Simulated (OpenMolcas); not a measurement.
# Run report: Cu³⁺, multiconfigurational calculation

System: Cu³⁺, among 6 point charges of −2 e at 1.62 Å, octahedron (Oh), whose field is part of the energies.
Method: state-averaged CASSCF, active space 8 electrons in the shell 3d, basis ANO-RCC-VDZP, DKH2 scalar Hamiltonian, spin-orbit coupling by RASSI with atomic mean-field integrals (OpenMolcas).

## Key numbers

- outcome: converged
- energy of the lowest spin-free term: −1662.73063 hartree
- energy of the lowest spin-orbit level: −1662.73186 hartree
- largest spread among components of a term: 0.0 cm⁻¹
- hardware: 1 thread of Arm Neoverse V1, 24 GiB of memory available, shared host
- wall time: 5.2 s

## Notes

Without dynamic correlation the splittings between terms come out too large, often by 20 to 50 %. Caveats: point charges lack covalency, field too small at true ligand charges.

## Input
```
&GATEWAY
Coord
1

Cu 0.0 0.0 0.0
Basis=ANO-RCC-VDZP
Group=XYZ
NoMove
AngMom=0.0 0.0 0.0
AMFI
XField
3 Angstrom 0
1.620000 0.000000 0.000000 -2.000000
0.000000 1.620000 0.000000 -2.000000
0.000000 0.000000 1.620000 -2.000000
&SEWARD
&RASSCF
FileOrb=start.orb
Symmetry=1
Spin=3
nActEl=8 0 0
Inactive=3 6
Ras2=5 0
CIRoot=10 10 1
SDav=10
CIMx=300
Iter=120 100
PrWF=0.3
OrbListing=Nothing
MaxOrb=0
>>> COPY $Project.JobIph JOB001
&RASSCF
FileOrb=start.orb
Symmetry=1
Spin=1
nActEl=8 0 0
Inactive=3 6
Ras2=5 0
CIRoot=15 15 1
SDav=15
CIMx=300
Iter=120 100
PrWF=0.3
OrbListing=Nothing
MaxOrb=0
>>> COPY $Project.JobIph JOB002
&RASSI
NrOfJobIphs=2 10 15
1 2 3 4 5 6 7 8 9 10
1 2 3 4 5 6 7 8 9 10 11 12 13 14 15
IphNames
JOB001
JOB002
EJob
SpinOrbit
DIPRint=1.0
SOCoupling=1000.0
Subsets=2
Property=9
'ANGMOM' 1 'ANGMOM' 2 'ANGMOM' 3 'MLTPL  1' 1 'MLTPL  1' 2 'MLTPL  1' 3
'AMFI' 1 'AMFI' 2 'AMFI' 3
SOProperty=3
'ANGMOM' 1 'ANGMOM' 2 'ANGMOM' 3
```

The file start.orb holds starting orbitals from an earlier step. A driver script formed the levels outside the program, from RASSI's spin-orbit matrix and the active-space energies, averaged over the components of each term or state.

Run as:
```bash
OMP_NUM_THREADS=1 MOLCAS_MEM=1689 MOLCAS_PROJECT=a pymolcas a.inp > a.log  # once for each step of the input, in one work folder
```

## Output (extracts)
```
--- SEWARD ---
Basis set label: CU.ANO-RCC...5S4P2D1F.

      Electronic valence basis set:
      ------------------
      Associated Effective Charge  29.000000 au
      Associated Actual Charge     29.000000 au
      Nuclear Model: Point charge

      Shell  nPrim  nBasis  Cartesian Spherical Contaminant
         s      21       5        X
         p      15       4        X
         d      10       2                 X
         f       6       1                 X
                  Relativistic Douglas-Kroll-Hess integrals:
                    - DKH order of Hamiltonian: 2
                    - DKH order of Properties : 0
                  Atomic mean-field integrals
--- RASSCF ---
Wave function specifications:
      -----------------------------

      Number of closed shell electrons          18
      Number of electrons in active shells       8
      Max number of holes in RAS1 space          0
      Max nr of electrons in RAS3 space          0
      Number of inactive orbitals                9
      Number of active orbitals                  5
      Number of secondary orbitals              20
      Spin quantum number                      1.0
      State symmetry                             1
Orbital specifications:
      -----------------------

      Symmetry species                           1   2
                                                ag  au
      Frozen orbitals                            0   0
      Inactive orbitals                          3   6
      Active orbitals                            5   0
      RAS1 orbitals                              0   0
      RAS2 orbitals                              5   0
      RAS3 orbitals                              0   0
      Secondary orbitals                         7  13
      Deleted orbitals                           0   0
      Number of basis functions                 15  19
      Number of CSFs                            10
      Number of root(s) required                10
      Iter CI   SX   CI       RASSCF       Energy    max ROT     max BLB   max BLB  Level Ln srch  Step   QN
          iter iter root      energy       change     param      element    value   shift minimum  type update
 Nr of preliminary CI iterations:   1
      Total energies have been shifted. Add                -1000.00 au
        1   1    6    0  -662.26692976    0.00E+00  -1.51E-01*   8  15 1  7.97E-01*  0.13   0.00    SX    NO
        2   1    6    0  -662.56807438   -3.01E-01*  6.33E-02    4  10 2  4.57E-01*  0.69   0.00    SX    NO
        3   1    6    0  -662.64220804   -7.41E-02*  3.40E-02    5  11 2 -1.74E-01*  0.38   0.00    SX    NO
        4   1    6    0  -662.65469179   -1.25E-02*  2.04E-02    4  10 2  1.11E-01*  0.54   0.00    SX    NO
        5   1    5    0  -662.65983101   -5.14E-03* -6.89E-03    4  10 2 -6.35E-02*  0.44   0.64    QN   YES
        6   1    4    0  -662.66223671   -2.41E-03*  2.85E-04    8  15 1  1.54E-03*  0.48   1.01    QN   YES
        7   1    4    0  -662.66223831   -1.59E-06*  1.26E-04    8  15 1  3.84E-04*  0.48   1.38    QN   YES
        8   1    4    0  -662.66223850   -1.94E-07* -7.14E-06    6  12 2  5.22E-05   0.48   1.04    QN   YES
        9   1    3    0  -662.66223850   -1.33E-09  -5.95E-07    6  12 2  9.20E-06   0.48   1.10    QN   YES
      Convergence after  9 iterations
       10   1    3    0  -662.66223850   -2.30E-11  -5.95E-07    6  12 2  6.04E-07   0.48   1.10    QN   YES
      Natural orbitals and occupation numbers for root  1
      sym 1:   2.000000   1.000000   1.000000   2.000000   2.000000
      Natural orbitals and occupation numbers for root  2
      sym 1:   1.206682   1.793318   1.206682   2.000000   1.793318
      Natural orbitals and occupation numbers for root  3
      sym 1:   2.000000   1.053187   1.946813   1.053187   1.946813
::    RASSCF root number  1 Total energy:  -1662.73062913
::    RASSCF root number  2 Total energy:  -1662.69875928
::    RASSCF root number  3 Total energy:  -1662.69875928
::    RASSCF root number  4 Total energy:  -1662.69875928
::    RASSCF root number  5 Total energy:  -1662.67460464
::    RASSCF root number  6 Total energy:  -1662.67460464
::    RASSCF root number  7 Total energy:  -1662.67460464
::    RASSCF root number  8 Total energy:  -1662.59055471
::    RASSCF root number  9 Total energy:  -1662.59055471
::    RASSCF root number 10 Total energy:  -1662.59055471
--- RASSCF ---
Wave function specifications:
      -----------------------------

      Number of closed shell electrons          18
      Number of electrons in active shells       8
      Max number of holes in RAS1 space          0
      Max nr of electrons in RAS3 space          0
      Number of inactive orbitals                9
      Number of active orbitals                  5
      Number of secondary orbitals              20
      Spin quantum number                      0.0
      State symmetry                             1
Orbital specifications:
      -----------------------

      Symmetry species                           1   2
                                                ag  au
      Frozen orbitals                            0   0
      Inactive orbitals                          3   6
      Active orbitals                            5   0
      RAS1 orbitals                              0   0
      RAS2 orbitals                              5   0
      RAS3 orbitals                              0   0
      Secondary orbitals                         7  13
      Deleted orbitals                           0   0
      Number of basis functions                 15  19
      Number of CSFs                            15
      Number of root(s) required                15
      Iter CI   SX   CI       RASSCF       Energy    max ROT     max BLB   max BLB  Level Ln srch  Step   QN
          iter iter root      energy       change     param      element    value   shift minimum  type update
 Nr of preliminary CI iterations:   1
      Total energies have been shifted. Add                -1000.00 au
        1   1    3    0  -662.56592352    0.00E+00   2.74E-03    6  13 1 -1.30E-02*  0.48   0.00    SX    NO
        2   1    5    0  -662.56603520   -1.12E-04*  1.08E-03    6  10 2 -9.33E-03*  0.46   0.00    SX    NO
        3   1    5    0  -662.56605664   -2.14E-05* -7.68E-04    6  10 2  3.56E-03*  0.47   0.00    SX    NO
        4   1    5    0  -662.56606345   -6.82E-06*  4.35E-04    6  10 2 -2.59E-03*  0.47   0.00    SX    NO
        5   1    4    0  -662.56606584   -2.39E-06*  1.66E-04    6  10 2  1.45E-03*  0.47   0.63    QN   YES
        6   1    3    0  -662.56606719   -1.34E-06*  1.90E-06    6  10 2 -1.24E-05   0.47   1.00    QN   YES
        7   1    3    0  -662.56606719   -1.49E-10   5.86E-07    6  10 2 -3.35E-06   0.47   1.29    QN   YES
      Convergence after  7 iterations
        8   1    3    0  -662.56606719   -7.28E-12   5.86E-07    6  13 1 -1.14E-07   0.47   1.29    QN   YES
      Natural orbitals and occupation numbers for root  1
      sym 1:   1.992482   1.937067   1.092202   1.886046   1.092202
      Natural orbitals and occupation numbers for root  2
      sym 1:   1.884582   1.939996   1.092202   1.991018   1.092202
      Natural orbitals and occupation numbers for root  3
      sym 1:   1.188915   1.811112   1.188979   1.810994   2.000000
::    RASSCF root number  1 Total energy:  -1662.63203520
::    RASSCF root number  2 Total energy:  -1662.63203520
::    RASSCF root number  3 Total energy:  -1662.60688299
::    RASSCF root number  4 Total energy:  -1662.60688299
::    RASSCF root number  5 Total energy:  -1662.60688299
::    RASSCF root number  6 Total energy:  -1662.57756355
::    RASSCF root number  7 Total energy:  -1662.56920621
::    RASSCF root number  8 Total energy:  -1662.56920621
::    RASSCF root number  9 Total energy:  -1662.56920621
::    RASSCF root number 10 Total energy:  -1662.55225537
::    RASSCF root number 11 Total energy:  -1662.55225537
::    RASSCF root number 12 Total energy:  -1662.54860571
::    RASSCF root number 13 Total energy:  -1662.54860571
::    RASSCF root number 14 Total energy:  -1662.54860571
::    RASSCF root number 15 Total energy:  -1662.37077837
--- RASSI ---
SPIN-FREE ENERGIES:
  (Shifted by EMIN (a.u.) =      -1662.7306291321)

 SF State       Relative EMIN(au)   Rel lowest level(eV)    D:o, cm**(-1)      L_eff

     1             0.0000000000        0.0000000000              0.0000         3.0
     2             0.0318698491        0.8672227747           6994.6234         3.0
     3             0.0318698491        0.8672227747           6994.6234         3.0
     4             0.0318698491        0.8672227747           6994.6234         3.0
     5             0.0560244964        1.5245042098          12295.9557         3.0
     6             0.0560244964        1.5245042098          12295.9557         3.0
     7             0.0560244964        1.5245042098          12295.9557         3.0
    11             0.0985939280        2.6828774568          21638.8660         2.4
    12             0.0985939280        2.6828774568          21638.8660         2.4
    13             0.1237461435        3.3673041075          27159.1392         2.2
    14             0.1237461435        3.3673041075          27159.1392         2.2
    15             0.1237461435        3.3673041075          27159.1392         2.2
    10             0.1400744192        3.8116191248          30742.7815         1.1
     8             0.1400744192        3.8116191248          30742.7815         1.1
     9             0.1400744192        3.8116191248          30742.7815         1.1
    16             0.1530655845        4.1651267415          33594.0127         4.0
    17             0.1614229224        4.3925414894          35428.2364         4.0
    18             0.1614229224        4.3925414894          35428.2364         4.0
    19             0.1614229224        4.3925414894          35428.2364         4.0
    20             0.1783737656        4.8537974317          39148.5164         3.7
    21             0.1783737656        4.8537974317          39148.5164         3.7
    22             0.1820234196        4.9531095777          39949.5229         3.9
    23             0.1820234196        4.9531095777          39949.5229         3.9
    24             0.1820234196        4.9531095777          39949.5229         3.9
    25             0.3598507589        9.7920379923          78978.1127         0.2
     Dipole printing threshold changed to   1.00000000E+00
Eigenvalues of complex Hamiltonian:
   -----------------------------------
  (Shifted by EMIN (a.u.) =      -1662.7306291321)

 SO State       Relative EMIN(au)   Rel lowest level(eV)    D:o, cm**(-1)     J-value

     1            -0.0012261357        0.0000000000              0.0000         2.7
     2            -0.0012261357        0.0000000000              0.0000         3.0
     3            -0.0012261357        0.0000000000              0.0000         2.7
     4             0.0288722797        0.8190196054           6605.8386         3.2
     5             0.0288722797        0.8190196055           6605.8386         2.7
     6             0.0300112338        0.8500121270           6855.8102         2.9
     7             0.0300112338        0.8500121270           6855.8102         3.0
     8             0.0300112338        0.8500121270           6855.8102         2.6
     9             0.0331256900        0.9347607963           7539.3543         2.4
    10             0.0331256900        0.9347607963           7539.3543         2.4
    11             0.0331256900        0.9347607962           7539.3543         2.4
    12             0.0339576885        0.9574006280           7721.9568         2.4
    13             0.0496538449        1.3845148026          11166.8650         3.2
    14             0.0535999134        1.4918927960          12032.9269         2.5
    15             0.0535999134        1.4918927960          12032.9269         2.8
    16             0.0535999134        1.4918927960          12032.9269         2.8
    17             0.0595625147        1.6541434436          13341.5666         2.2
    18             0.0595625147        1.6541434436          13341.5666         2.0
    19             0.0595625147        1.6541434436          13341.5666         2.2
    20             0.0597550811        1.6593834433          13383.8301         1.7
    21             0.0597550811        1.6593834433          13383.8301         2.1
    22             0.0990461038        2.7285466384          22007.2128         2.1
    23             0.0990461038        2.7285466384          22007.2128         1.6
    24             0.1215996316        3.3422593937          26957.1400         1.9
    25             0.1215996316        3.3422593937          26957.1400         1.9
    26             0.1215996316        3.3422593937          26957.1400         1.2
    27             0.1386098578        3.8051312282          30690.4531         1.1
    28             0.1386098578        3.8051312282          30690.4531         2.0
    29             0.1405528047        3.8580015078          31116.8807         1.8
    30             0.1405528047        3.8580015078          31116.8807         1.8
    31             0.1405528047        3.8580015078          31116.8807         1.1
    32             0.1421080482        3.9003218393          31458.2172         0.7
    33             0.1421080482        3.9003218393          31458.2172         0.7
    34             0.1421080482        3.9003218393          31458.2172         1.0
    35             0.1436120452        3.9412476838          31788.3064         0.3
    36             0.1533110464        4.2051709511          33916.9911         3.1
    37             0.1615846524        4.4303072381          35732.8377         3.7
    38             0.1615846524        4.4303072381          35732.8377         1.9
    39             0.1615846524        4.4303072381          35732.8377         3.7
    40             0.1786531360        4.8947643374          39478.9368         3.2
    41             0.1786531360        4.8947643374          39478.9368         2.7
Weights of the five most important spin-orbit-free states for each spin-orbit state.

 SO State  Total energy (au)           Spin-free states, spin, and weights
 -------------------------------------------------------------------------------------------------------
    1        -0.001226       1 1.0  0.9677    4 1.0  0.0137    2 1.0  0.0133    3 1.0  0.0042   14 0.0  0.0004
    2        -0.001226       1 1.0  0.9677    3 1.0  0.0153    4 1.0  0.0084    2 1.0  0.0075   13 0.0  0.0006
    3        -0.001226       1 1.0  0.9677    3 1.0  0.0117    2 1.0  0.0104    4 1.0  0.0091   15 0.0  0.0004
    4         0.028872       4 1.0  0.4978    2 1.0  0.2807    3 1.0  0.1685    7 1.0  0.0234    6 1.0  0.0148
    5         0.028872       3 1.0  0.4628    2 1.0  0.3507    4 1.0  0.1335    5 1.0  0.0217    6 1.0  0.0182
    6         0.030011       4 1.0  0.4809    3 1.0  0.2554    2 1.0  0.2309    5 1.0  0.0151    7 1.0  0.0094
    7         0.030011       4 1.0  0.4606    3 1.0  0.2543    2 1.0  0.2523    5 1.0  0.0151    6 1.0  0.0086
    8         0.030011       2 1.0  0.4840    3 1.0  0.4575    4 1.0  0.0257    6 1.0  0.0159    7 1.0  0.0142
    9         0.033126       4 1.0  0.4669    2 1.0  0.2851    3 1.0  0.1925    1 1.0  0.0309    5 1.0  0.0102
   10         0.033126       4 1.0  0.4637    3 1.0  0.2824    2 1.0  0.1982    1 1.0  0.0309    5 1.0  0.0098
   11         0.033126       3 1.0  0.4695    2 1.0  0.4611    1 1.0  0.0309    4 1.0  0.0138    7 1.0  0.0100
   12         0.033958       3 1.0  0.3333    4 1.0  0.3333    2 1.0  0.3333    1 1.0  0.0000    5 1.0  0.0000
```

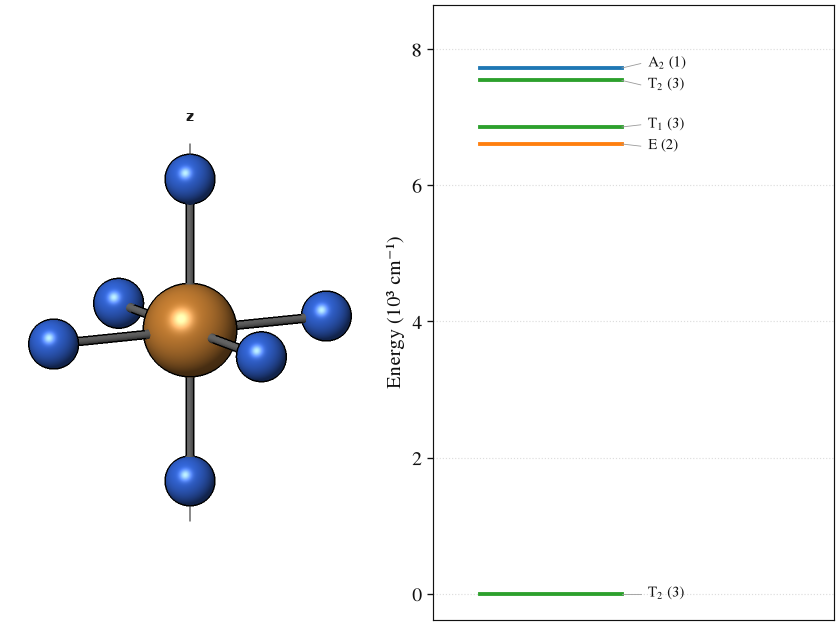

Figure 1. Cu³⁺ (3d⁸) among 6 point charges of −2 e at 1.62 Å, arranged as: octahedron (Oh), with its levels. Labels give the representation in O, Td, D4 or D3 as the site allows (double group for half-integer spin) where it could be assigned and, in brackets, the degeneracy; spin-free states, where drawn, share the zero of the spin-orbit levels. The ground level is T₂, 3-fold degenerate, 100 % from states of spin multiplicity 3. The next level lies at 6,610 cm⁻¹ (E).
